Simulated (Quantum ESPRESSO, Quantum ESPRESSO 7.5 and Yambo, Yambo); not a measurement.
**KBr (Fm-3m): Bethe-Salpeter spectra with Yambo**

Aim: follow the lowest exciton of KBr (Fm-3m) as the mesh is refined.

Program: Quantum ESPRESSO 7.5 and Yambo 5.3.0. Level of theory: PBE and many-body steps on it, plane waves. Results are calculated unless marked as measured.

## Step 1: The structure

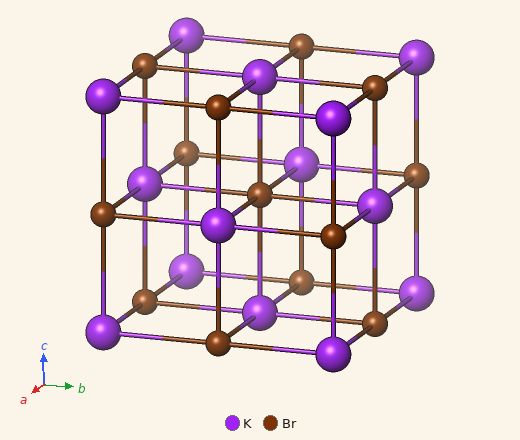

The cell as given, slightly off an axis (potassium purple, bromine brown). This picture shows the conventional cell, with its axes. Some periodic images of atoms are drawn too.

Structure file:

```cif
data_structure
_symmetry_space_group_name_H-M 'Fm-3m'
_symmetry_Int_Tables_number 225
_cell_length_a 6.6000
_cell_length_b 6.6000
_cell_length_c 6.6000
_cell_angle_alpha 90.000
_cell_angle_beta 90.000
_cell_angle_gamma 90.000
_cell_volume 287.50
loop_
_atom_site_label
_atom_site_type_symbol
_atom_site_symmetry_multiplicity
_atom_site_Wyckoff_symbol
_atom_site_fract_x
_atom_site_fract_y
_atom_site_fract_z
_atom_site_occupancy
K1 K 4 a 0.00000 0.00000 0.00000 1
Br1 Br 4 b 0.50000 0.00000 0.00000 1
```

The cell and positions come from the Crystallography Open Database and are kept as given unless a step says otherwise.

## Step 2: Empty states on the mesh, 4×4×4 mesh, 176 bands

This step: Quantum ESPRESSO 7.5; DFT, PBE, plane waves, norm-conserving pseudopotentials.

The sums over transitions need many empty states on a uniform mesh; this step solves for them.

pw.in

```
&control
  calculation = 'nscf'
  prefix = 'x'
  outdir = 'o'
  pseudo_dir = 'pseudo'
/
&system
  ibrav = 0
  nat = 2
  ntyp = 2
  ecutwfc = 76.0
  nbnd = 176
  force_symmorphic = .true.
/
&electrons
  conv_thr = 1e-9
  electron_maxstep = 80
  diago_full_acc = .true.
  diago_thr_init = 5e-6
/
ATOMIC_SPECIES
  K 39.098 K.upf
  Br 79.904 Br.upf
CELL_PARAMETERS angstrom
  0.0000000000 3.3000000000 3.3000000000
  3.3000000000 0.0000000000 3.3000000000
  3.3000000000 3.3000000000 0.0000000000
ATOMIC_POSITIONS crystal
  K 0.0000000000 0.0000000000 0.0000000000
  Br 0.5000000000 0.5000000000 0.5000000000
K_POINTS automatic
  4 4 4 0 0 0
```

Command:

```sh
OMP_NUM_THREADS=1 mpirun -n 4 pw.x -nk 4 -in pw.in > pw.out
```

The log of the run:

```text
Program PWSCF v.7.5 starts

     This program is part of the open-source Quantum ESPRESSO suite
     for quantum simulation of materials; please cite
         "P. Giannozzi et al., J. Phys.:Condens. Matter 21 395502 (2009);
         "P. Giannozzi et al., J. Phys.:Condens. Matter 29 465901 (2017);
         "P. Giannozzi et al., J. Chem. Phys. 152 154105 (2020);
     in publications or presentations arising from this work. More details at

     Atomic positions and unit cell read from directory:
     o/x.save/

     Message from routine setup:
[...]
k =-0.3536-0.3536 0.3536 (  5444 PWs)   bands (ev):

[...]
[... 10 further rows ...]
    91.4865  91.5284  91.5284  93.1237  93.1237  93.7897  93.7897  94.3629
    94.6056  95.9446  95.9446  97.6017  97.8771  97.8992  98.1334  98.1334

          k = 0.3536 0.0000 0.0000 (  5425 PWs)   bands (ev):

     [... further k-points ...]

     highest occupied, lowest unoccupied level (ev):     2.0853    6.5214

     XML data file, pseudopotentials, collected wavefunctions

=------------------------------------------------------------------------------=
   JOB DONE.
=------------------------------------------------------------------------------=
```

It took 20 s on 4 MPI ranks of Arm Neoverse V1, shared host; peak memory 0.54 GiB; 81 s of CPU time.

Numbers from this step:

```
gap                                                           : 4.436 eV
k of the valence top                                          : 0, 0, 0
k of the conduction bottom                                    : 0, 0, 0
least direct gap                                              : 4.436 eV
k points computed                                             : 8
lowest point of the top converged band, above the valence top : 93.5197 eV
```

On this mesh the gap is 4.436 eV.

The density comes from a self-consistent run that is not shown.

## Step 3: Conversion and set-up

This step: Yambo 5.3.0; conversion and set-up on PBE, plane waves, norm-conserving pseudopotentials.

The states are converted to the many-body program's format and the q mesh is built.

Command:

```sh
(cd o/x.save; p2y > p2y.log; mv SAVE ../..); yambo > setup.log
```

The log of the run:

```text
 Yambo, version 5.3.0

 [02] CORE Variables Setup
 =========================

  [02.01] Unit cells
  ==================

  Cell kind             :  FCC
  Atoms in the cell     :  K  Br
  number of K  atoms    :  1
  number of Br atoms    :  1

  List of atomic masses
  Mass of K     :  39.09800
  Mass of Br    :  79.90400

  List of atomic coordinates    : [cc]
  K1       :  0.000000  0.000000  0.000000  order 1
  Br1       :  6.236096  6.236096  6.236096  order 2

  Alat factors          :  6.236096  6.236096  6.236096 [a.u.]
  Direct lattice volume :  485.0298 [a.u.]
[...]
==========================================

 IBZ Q-points                                      :   8
 BZ  Q-points                                      :   64

 K/Q-points units:
 rlu = crystal or reduced units; cc = cartesian coordinates; iku = interal k-units

 Q [1]          [rlu]:  0.000000  0.000000  0.000000
 Q [2]          [rlu]: -0.15345E-16  0.40166E-16  0.25000
 Q [3]          [rlu]:  0.30690E-16 -0.80332E-16 -0.50000
[...]
Q [7]          [rlu]:  0.92343E-17 -0.50000     -0.50000
 Q [8]          [rlu]:  0.250000 -0.500000 -0.250000

  [03.01] X indexes
  =================

   [03.01.01] Sigma indexes
   ========================

 [06] Game Over & Game summary
```

## Step 4: Screening and self-energy, 4×4×4 mesh, 176 bands, screening to 163.3 eV

G0W0 replaces the xc potential by the self-energy, built once from these orbitals. Only a window of levels is corrected, while the sums run over the empty bands that the input names.

This step: G0W0 on PBE, plane waves, norm-conserving pseudopotentials.

gw1.in

```
HF_and_locXC
gw0
dyson
ppa
em1d
rim_cut
RandQpts= 1000000
RandGvec= 1 RL
EXXRLvcs= 76 Ry
VXCRLvcs= 304 Ry
Chimod= "HARTREE"
% BndsRnXp
 1 | 176 |
%
NGsBlkXp= 12 Ry
% LongDrXp
 1 | 1 | 1 |
%
% GbndRnge
 1 | 176 |
%
DysSolver= "n"
ExtendOut
PPAPntXp= 27.21138 eV
% QPkrange
 1 | 1 | 12 | 15 |
%
```

Command:

```sh
OMP_NUM_THREADS=1 mpirun -n 4 yambo -F gw1.in -J gw1 -C gw1 > gw1.log
```

The log of the run:

```text
 Yambo, version 5.3.0

 [02] CORE Variables Setup
 =========================

  [... cell, symmetries and grids as in the set-up ...]

  [02.05] Energies & Occupations
  ==============================

  [X] === General ===
  [X] Electronic Temperature                        :  0.000000  0.000000 [eV K]
  [X] Bosonic    Temperature                        :  0.000000  0.000000 [eV K]
  [X] Finite Temperature mode                       : no
  [X] El. density                                   :  0.36174E+24 [cm-3]
[...]
Sx RL components                                 :   5577

   QP @ state[ 1 ] K range                          :  1  1
   QP @ state[ 1 ] b range                          :  12  15
   GF energies kind                                 : Perdew, Burke & Ernzerhof(X)+Perdew, Burke & Ernzerhof(C)
   GF WF`s kind                                     : Perdew, Burke & Ernzerhof(X)+Perdew, Burke & Ernzerhof(C)
   Xs energies kind                                 : Perdew, Burke & Ernzerhof(X)+Perdew, Burke & Ernzerhof(C)
   Xs WF`s kind                                     : Perdew, Burke & Ernzerhof(X)+Perdew, Burke & Ernzerhof(C)

 [11] Game Over & Game summary
```

This step gave:

```
G0W0 gap on the points computed              : 7.709 eV
starting gap on the mesh                     : 4.436 eV
k of the valence top                         : 0, 0, 0
k of the conduction bottom                   : 0, 0, 0
least direct G0W0 gap on the computed points : 7.709 eV
```

The gap on the mesh goes from 4.44 eV to 7.71 eV, a correction of +3.27 eV.

The gap opens by 3.273 eV; the next steps shift the empty bands rigidly by 3.273 eV. The exciton steps add spin-orbit coupling, which this shift does not hold.

## Step 5: Empty states on the mesh, 4×4×4 mesh, 58 bands

This step: Quantum ESPRESSO 7.5; DFT, PBE with spin-orbit coupling, plane waves, norm-conserving pseudopotentials.

Edit pw.in of step 2 so:

```diff
@@ -11,4 +11,6 @@
   ecutwfc = 76.0
-  nbnd = 176
+  nbnd = 58
   force_symmorphic = .true.
+  noncolin = .true.
+  lspinorb = .true.
 /
```

Command:

```sh
OMP_NUM_THREADS=1 mpirun -n 4 pw.x -nk 4 -in pw.in > pw.out
```

The log of the run:

```text
[banner, memory and clock lines left out]
Program PWSCF v.7.5 starts

     Atomic positions and unit cell read from directory:
     o/x.save/

     Message from routine setup:
     using ibrav=0 with symmetry is DISCOURAGED, use correct ibrav instead

     G-vector sticks info

     bravais-lattice index     =            0
     lattice parameter (alat)  =       8.8192  a.u.
     unit-cell volume          =     485.0298 (a.u.)^3
     number of atoms/cell      =            2
     number of atomic types    =            2
     number of electrons       =        26.00
[...]
22.6437  22.6438

          k = 0.1768 0.1768-0.1768 (  5414 PWs)   bands (ev):

[...]
21.2555  21.2555

          k =-0.3536-0.3536 0.3536 (  5444 PWs)   bands (ev):

[...]
13.2117  13.2117  13.2534  13.2534  15.8141  15.8141  15.8355  15.8355
    15.9451  15.9451  18.0745  18.0745  20.4216  20.4216  20.4578  20.4579
    21.8519  21.8519

          k = 0.3536 0.0000 0.0000 (  5425 PWs)   bands (ev):

     [... further k-points ...]

     highest occupied, lowest unoccupied level (ev):     2.2484    6.5234

     XML data file, pseudopotentials, collected wavefunctions
```

Wall time 14 s (4 MPI ranks); peak memory 0.49 GiB; 57 s of CPU time.

Numbers from this step:

* gap: 4.275 eV
* k of the valence top: 0, 0, 0
* k of the conduction bottom: 0, 0, 0
* least direct gap: 4.275 eV
* k points computed: 8
* lowest point of the top converged band, above the valence top: 17.78 eV

On this mesh the gap is 4.275 eV.

The density comes from a self-consistent run that is not shown, made with spin-orbit coupling and fully relativistic files.

## Step 6: Conversion and set-up

This step: Yambo 5.3.0; conversion and set-up on PBE with spin-orbit coupling, plane waves, norm-conserving pseudopotentials.

Command:

```sh
(cd o/x.save; p2y > p2y.log; mv SAVE ../..); yambo > setup.log
```

The log of the run:

```text
 Yambo, version 5.3.0

 [02] CORE Variables Setup
 =========================

  [02.01] Unit cells
  ==================

  Cell kind             :  FCC
  Atoms in the cell     :  K  Br
  number of K  atoms    :  1
  number of Br atoms    :  1

  List of atomic masses
  Mass of K     :  39.09800
  Mass of Br    :  79.90400

  List of atomic coordinates    : [cc]
  K1       :  0.000000  0.000000  0.000000  order 1
  Br1       :  6.236096  6.236096  6.236096  order 2

  Alat factors          :  6.236096  6.236096  6.236096 [a.u.]
  Direct lattice volume :  485.0298 [a.u.]
[...]
==========================================

 IBZ Q-points                                      :   8
 BZ  Q-points                                      :   64

 K/Q-points units:
 rlu = crystal or reduced units; cc = cartesian coordinates; iku = interal k-units

 Q [1]          [rlu]:  0.000000  0.000000  0.000000
 Q [2]          [rlu]: -0.15345E-16  0.40166E-16  0.25000
 Q [3]          [rlu]:  0.30690E-16 -0.80332E-16 -0.50000
[...]
Q [7]          [rlu]:  0.92343E-17 -0.50000     -0.50000
 Q [8]          [rlu]:  0.250000 -0.500000 -0.250000

  [03.01] X indexes
  =================

   [03.01.01] Sigma indexes
   ========================

 [06] Game Over & Game summary
```

[end of part 1 of 3]

[Paths, hosts, dates, memory and timing lines, banners, echoed tables and standing remarks are left out of the program output.]

[Logs are printed without paths, hosts, clocks, repeated set-up lines and the standing remarks that a program may print on its own settings, such as how far it seeks lower states.]

[Runs of the session that timed out or met a known fault of the program may be left out.]

[Hosts, paths, dates, database ids (printed as entryN), source tags and the programs' standing remarks are cut or masked in the printed files.]
